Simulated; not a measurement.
Single-point calculation of Th₂CrN₃

Th₂CrN₃ (6 atoms in the cell), computed with DFT, PBE, plane waves, PAW, spin-polarised.

The structure derives from a Materials Project entry. Figures and captions count atoms from 1; the log counts them from 0 in places.

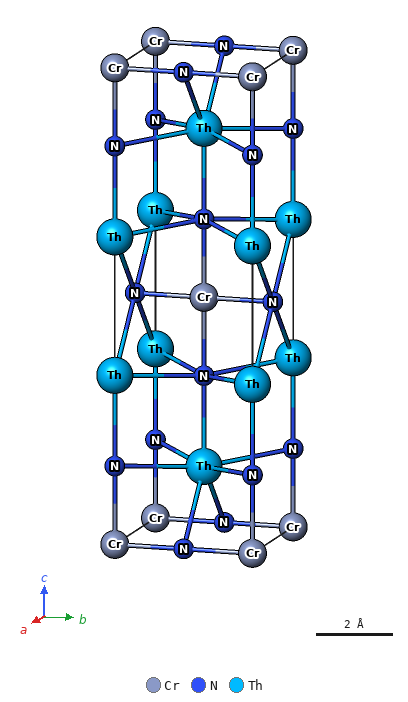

Figure 1. The structure as given in the input (ball-and-stick view of the cell 2 times as large as that of the calculation, set on its symmetry axes, seen slightly off an axis).

Input file
```yaml
crystal:
  lattice:
    - [-1.781590771, 1.9064116837, 6.4298912561]
    - [1.781590771, -1.9064116837, 6.4298912561]
    - [1.781590771, 1.9064116837, -6.4298912561]
  atoms:
    - { symbol: Cr, position: [0.0, 0.0, 0.0], spin: 4.0 }
    - { symbol: "N", position: [0.8357836173, 0.8357836173, 0.0] }
    - { symbol: "N", position: [0.1642163827, 0.1642163827, 0.0] }
    - { symbol: "N", position: [0.5, 0.0, 0.5] }
    - { symbol: Th, position: [0.3547365278, 0.3547365278, 0.0] }
    - { symbol: Th, position: [0.6452634722, 0.6452634722, 0.0] }
basis:
  ecutwfc: 420
  ecutrho_ratio: 4
kpoints:
  mp_grid: { grid: [10, 10, 10] }
hamiltonian:
  xc: pbe
scf:
  occupations: { method: gaussian, width: 0.05 }
  lower_state_search: standard
output:
  forces: true
  stress: true
magnetization:
  spin_polarized: true
```

Machine: 8 threads of Arm Neoverse V1, 24 GiB of memory available, shared host.

Launch command:
```bash
dft run input.yaml --threads 8 --pin off --max-ram 12288MiB --backend cpu --events-out ev --progress --plain --runs-dir out
```

Output
```
basis.fft_grid_basis auto: the FFT boxes are laid along the combinations [[1, 0, 1], [0, 1, 1], [0, 0, 1]] of the cell's own vectors, 3.813, 3.563 and 6.939 Å long. The dense box has 27×24×48 points. Along the cell's own vectors, as sized, it would have 48×48×48, 3.56 times as many. Of the 8 symmetry operations that the crystal satisfies within crystal.symmetry.tolerance (time reversal apart; of a slab, those that keep its plane) the dense box along the cell's own vectors carries 8, and the one as laid loses 6 of those. basis.fft_grid_basis: typed keeps the cell's own vectors: state it where this run's energies or levels are differenced outside the engine with another run's, or held beside a run that keeps those vectors.
Engine: dft, aarch64-unknown-linux-gnu
Pseudopotentials: kind: paw
Pseudopotential: Cr, paw, valence charge 14, recommended cutoff 420 eV (normal), Cr.paw
Pseudopotential: N, paw, valence charge 5, recommended cutoff 420 eV (normal), N.paw
Pseudopotential: Th, paw, valence charge 12, recommended cutoff 420 eV (normal), Th.paw
Functional definition: PBE
  parameter kappa = 0.804
  parameter beta = 0.06672455060314922
  exchange = pbe_x(kappa = kappa, mu = beta*pi^2/3)
  correlation = pbe_c(beta = beta)
Crystal: 6 atoms, lattice volume = 87.355 Å³
Basis set: ecut = 420 eV, 1711 PW (Γ), FFT grids on a1+a3, a2+a3, a3, exchange–correlation on 54×48×96 points (8 copies of the dense FFT grid, shifted against one another)
Bands: 35, of which v1, the nominal top of the filled ones, is band 27 counted from 1 (26 counted from 0)
Symmetry: 8 space group operations
Space group: Immm (ITA 71), of the structure as read, at distance tolerance 4.4e-5 Å
Magnetic group: BNS 71.533 (UNI 631), of the structure as read, at distance tolerance 4.4e-5 Å
k-points: 171 of 1000
Non-local potential: Cr, projectors of the file, l = 0: 3, l = 1: 2, l = 2: 3, l = 3: 1
Non-local potential: N, projectors of the file, l = 0: 2, l = 1: 2, l = 2: 1
Non-local potential: Th, projectors of the file, l = 0: 3, l = 1: 2, l = 2: 2, l = 3: 3
PAW form: soft (Blöchl's): semilocal exchange-correlation on the pseudo side does not see the compensation charge
PAW one-centre angular grid: Cr, 590 points (default); XC on 64 Gauss nodes
PAW one-centre angular grid: N, 110 points (default); XC on 64 Gauss nodes
PAW one-centre angular grid: Th, 590 points (default); XC on 64 Gauss nodes
Initial density: superposition of atomic densities (chi_scale 0.1, normalization cell, long waves kept (reshape's long-wave potential 0.01 eV rms))
Starting moments: Σ|m| = 4 μB on 1 of 6 sites
Initial wavefunctions: pseudopotential atomic-orbital guess
Functional: x = pbe(κ = 0.804, μ = 0.2195149727645171), c = pbe(β = 0.06672455060314922)
SCF iter   1: F=—  HF=-31005.598666 eV  |F-HF|=—  |Δ(HF+E_count)|=         —  Δρ=1.16e-1 (↑1.16e-1 ↓3.21e-2)  dr2=1.88e1  dr2_m=2.45e0  M=2.128 μB ∫|m|=2.458 μB  β_m=0.30  ethr=3.10e-3  ⟨swp⟩=4.9  Hψ=43365  notcnv=0
Mixer restart at iter 1: flushing history
preconditioner: auto → Kerker (q_TF=auto, 2.510 Å⁻¹)  [metal: Δε(μ)=0.012 eV  Ē_g=11.950 eV  σ=0.050 eV  W_gap=0.14  n_scr=24 (ndim 8)  ℏωp=25.4 eV  f_vac=0.000  D(μ)=1.79/eV (n_scr^D=10)]
spin=Collinear: Kerker preconditioning applied to the charge; magnetization (m = ρ↑ − ρ↓) channel mixes plain (no charge-response kernel on spin).
SCF iter   2: F=—  HF=-31005.475895 eV  |F-HF|=—  |Δ(HF+E_count)|=   1.23e-1  Δρ=4.37e-2 (↑4.37e-2 ↓2.45e-2)  dr2=1.59e0  dr2_m=6.97e-1  M=2.058 μB ∫|m|=2.408 μB  β_m=0.36  ethr=3.10e-3  ⟨swp⟩=4.6  Hψ=32056  notcnv=0  defer=1072
SCF iter   3: F=—  HF=-31005.023572 eV  |F-HF|=—  |Δ(HF+E_count)|=   4.52e-1  Δρ=1.96e-2 (↑1.96e-2 ↓1.83e-2)  dr2=2.50e-1  dr2_m=1.94e-1  M=2.090 μB ∫|m|=2.374 μB  β_m=0.61  ethr=3.01e-3  ⟨swp⟩=3.4  Hψ=21390  notcnv=0  defer=1083
SCF iter   4: F=—  HF=-31005.056227 eV  |F-HF|=—  |Δ(HF+E_count)|=   3.27e-2  Δρ=4.21e-3 (↑4.21e-3 ↓3.96e-3)  dr2=9.84e-2  dr2_m=7.60e-4  M=2.085 μB ∫|m|=2.314 μB  β_m=0.68  ethr=4.71e-4  ⟨swp⟩=4.2  Hψ=26533  notcnv=0  defer=1112
SCF iter   5: F=—  HF=-31005.084362 eV  |F-HF|=—  |Δ(HF+E_count)|=   2.81e-2  Δρ=3.05e-3 (↑2.88e-3 ↓3.05e-3)  dr2=5.98e-2  dr2_m=2.45e-4  M=2.079 μB ∫|m|=2.306 μB  β_m=0.84  ethr=1.86e-4  ⟨swp⟩=3.6  Hψ=17348  notcnv=0  defer=1090
SCF iter   6: F=—  HF=-31005.087839 eV  |F-HF|=—  |Δ(HF+E_count)|=   3.48e-3  Δρ=1.02e-3 (↑8.23e-4 ↓1.02e-3)  dr2=4.38e-3  dr2_m=3.18e-5  M=2.068 μB ∫|m|=2.303 μB  β_m=0.91  ethr=1.13e-4  ⟨swp⟩=3.8  Hψ=19585  notcnv=0  defer=1093
SCF iter   7: F=—  HF=-31005.088812 eV  |F-HF|=—  |Δ(HF+E_count)|=   9.73e-4  Δρ=4.58e-4 (↑4.54e-4 ↓4.58e-4)  dr2=1.27e-3  dr2_m=1.21e-5  M=2.074 μB ∫|m|=2.307 μB  β_m=0.87  ethr=8.27e-6  ⟨swp⟩=2.2  Hψ=19474  notcnv=0  defer=1067
SCF iter   8: F=—  HF=-31005.088624 eV  |F-HF|=—  |Δ(HF+E_count)|=   1.88e-4  Δρ=2.34e-4 (↑2.34e-4 ↓2.30e-4)  dr2=2.20e-4  dr2_m=9.72e-7  M=2.072 μB ∫|m|=2.306 μB  β_m=0.84  ethr=2.40e-6  ⟨swp⟩=2.0  Hψ=16896  notcnv=0  defer=1067
SCF iter   9: F=—  HF=-31005.088629 eV  |F-HF|=—  |Δ(HF+E_count)|=   5.69e-6  Δρ=1.24e-4 (↑1.24e-4 ↓4.47e-5)  dr2=2.51e-5  dr2_m=1.86e-6  M=2.073 μB ∫|m|=2.307 μB  β_m=0.92  ethr=4.14e-7  ⟨swp⟩=2.0  Hψ=16905  notcnv=0  defer=1067
SCF iter  10: F=—  HF=-31005.088462 eV  |F-HF|=—  |Δ(HF+E_count)|=   1.68e-4  Δρ=4.66e-5 (↑4.66e-5 ↓3.98e-5)  dr2=8.42e-6  dr2_m=6.75e-8  M=2.073 μB ∫|m|=2.307 μB  β_m=0.87  ethr=4.73e-8  ⟨swp⟩=2.1  Hψ=20801  notcnv=0  defer=1067
SCF iter  11: F=—  HF=-31005.088462 eV  |F-HF|=—  |Δ(HF+E_count)|=   2.75e-7  Δρ=1.21e-5 (↑5.71e-6 ↓1.21e-5)  dr2=3.19e-7  dr2_m=2.10e-8  M=2.073 μB ∫|m|=2.308 μB  β_m=0.94  ethr=1.59e-8  ⟨swp⟩=2.0  Hψ=14832  notcnv=0  defer=1067
SCF iter  12: F=—  HF=-31005.088462 eV  |F-HF|=—  |Δ(HF+E_count)|=   1.72e-8  Δρ=3.94e-6 (↑3.94e-6 ↓1.81e-6)  dr2=2.28e-8  dr2_m=4.72e-9  M=2.073 μB ∫|m|=2.308 μB  β_m=0.97  ethr=6.01e-10  ⟨swp⟩=2.0  Hψ=15566  notcnv=0  defer=1067
iter 13 met the thresholds in force, and the SCF goes on: an eigenvalue changes by 1.18 meV, over its tolerance of 0.50 meV (output.eigenvalues, Limitations)
SCF iter  13: F=-31005.088462 eV  HF=-31005.088462 eV  |F-HF|=3.78e-8  |Δ(HF+E_count)|=   3.44e-9  Δρ=3.71e-6 (↑3.71e-6 ↓1.89e-6)  dr2=3.90e-8  dr2_m=7.23e-10  M=2.073 μB ∫|m|=2.308 μB  β_m=0.98  ethr=4.30e-11  ⟨swp⟩=12.8  Hψ=60144  notcnv=0
SCF iter  14: F=-31005.088462 eV  HF=-31005.088462 eV  |F-HF|=2.13e-9  |Δ(HF+E_count)|=   2.85e-9  Δρ=8.69e-7 (↑8.69e-7 ↓6.15e-7)  dr2=2.41e-9  dr2_m=2.73e-11  M=2.073 μB ∫|m|=2.308 μB  ethr=4.30e-11  ⟨swp⟩=1.7  Hψ=31881  notcnv=0
SCF 1 converged in 14 iterations: F = -31005.088462 eV  dr2 = 2.41e-9
  greatest PAW one-centre occupation: 1.000 electrons in one spin orbital (limit 2), on the Cr atom at site 0 (counted from 0), in its partial waves of l = 0
```

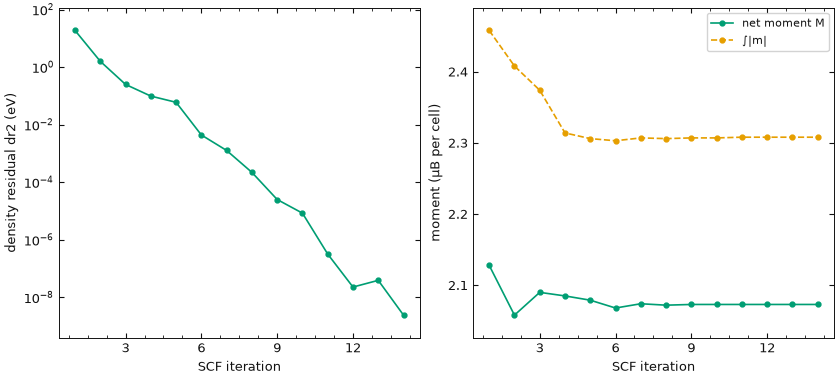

Figure 2. Convergence of the self-consistent field: density residual dr2 and magnetic moment against the SCF iteration. The residual falls almost steadily, with no more than small rises. The net moment stays at 2.1 μB per cell.

```
SCF converged after 14 iterations
an eigenvalue changed by more than its tolerance at an iteration that met the thresholds in force, so the SCF went on 1 time: the last check found none over its tolerance
Magnetization: 2.0733 μB (27.5366 up, 25.4634 down)
Absolute magnetization: 2.3120 μB (∫|ρ↑−ρ↓|, with the PAW one-centre terms)
Spin contamination: 0.1189 ħ² per cell (⟨S²⟩ above its minimum at these occupations)
Per-site moments (μB) at R_I (Å): [(1.5948432389931717, 0.78639481952625), (0.002782206353370152, 0.8711121236656588), (0.002782206353369702, 0.8711121236656587), (-0.02599814399749633, 0.78639481952625), (0.012386265206359898, 1.0106446474487494), (0.012386265206359949, 1.010644647448749)]
Free energy (F): -31005.088462 eV
Harris-Foulkes:  -31005.088462 eV  (|F-HF|=2.13e-9)
Internal energy: -31005.085837 eV  (E = F + TS)
E sigma→0 (E₀):  -31005.087149 eV
Entropy (-TS):   -0.002625 eV (-0.438 meV/atom)
Fermi energy:    16.651625 eV
--- Per-component energies (eV) ---
  E_band       = -44.826376
  E_kinetic    = 1188.346346
  E_local      = -2854.926115  (includes V_loc(G=0)·N_el)
  E_nonlocal   = 534.017668
  E_hartree    = 1121.362593
  E_xc         = -1100.841456
  E_vxc        = -766.492221  (∫ρ·V_xc dr)
  E_paw        = -25673.405418  (= ΣΔE_a)
  E_vpaw       = -388.499711  (= ΣTr[D̂ρ^β])
  E_aug_tail   = 0.000619  (compensation charges beyond the density's cutoff)
  E_ewald      = -4219.640074
  E_smearing   = -0.002625  (= −TS)
  E_closure    = -0.000000  (closes the sum)
  Σ components = -31005.088462   (vs F -31005.088462, Δ=0.00e0)
--- Forces (eV/Å), atoms counted from 1 ---
  atom   1  Cr     0.00000000     0.00000000     0.00000000
  atom   2  N      0.00000000     0.00000000    -0.00196239
  atom   3  N      0.00000000     0.00000000     0.00196239
  atom   4  N      0.00000000     0.00000000     0.00000000
  atom   5  Th     0.00000000     0.00000000    -0.00272133
  atom   6  Th     0.00000000     0.00000000     0.00272133
  max |Σ_I F_I| component: 0.00e0 eV/Å
--- Stress (GPa, compression-positive) ---
        0.007802       0.000000       0.000000
        0.000000       0.018240       0.000000
        0.000000       0.000000      -0.026206
  P = ⅓ Tr σ = -0.0001 GPa (-0.001 kbar)
```

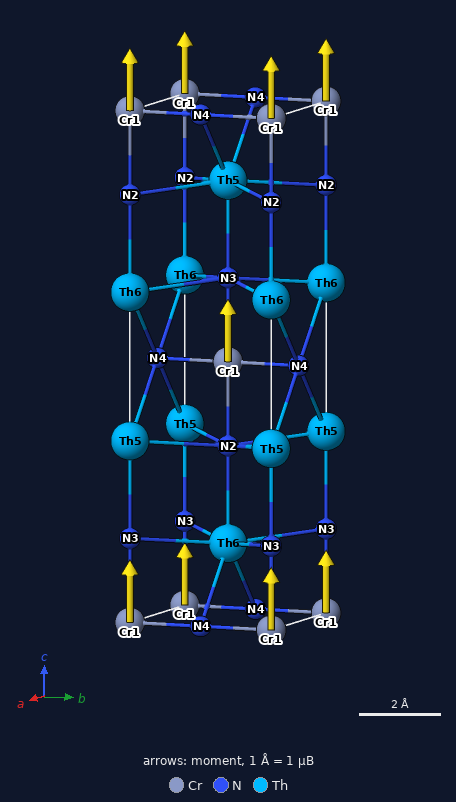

Figure 3. Magnetic moments of the sites as yellow arrows (ball-and-stick view of the cell 2 times as large as that of the calculation, set on its symmetry axes, seen slightly off an axis; atoms are numbered from 1 in the order of the input); small moments hardly show. The run is collinear, so the axis drawn is arbitrary. Site moments: Cr1 (1.59 μB). They are counted near the atoms and needn't add up to the moment of the cell.

Results in brief

| quantity | value |
| --- | --- |
| outcome | converged |
| space group (tolerance 0.01 Å) | Immm (71) |
| electrons treated | 53 |
| free energy | −31005.0885 eV |
| Fermi energy | 16.652 eV |
| net moment of the cell | 2.07 μB |
| integrated absolute moment | 2.31 μB |
| pressure | 0.00 GPa |
| largest force (length of the vector) | 0.003 eV/Å |
| wall time | 19 s (CPU time 2.3 min) |
| peak memory | 1.1 GiB |

Notes

Settings chosen away from the usual ones: scf.lower_state_search = "standard". Spin–orbit coupling is left out, which matters for Th.
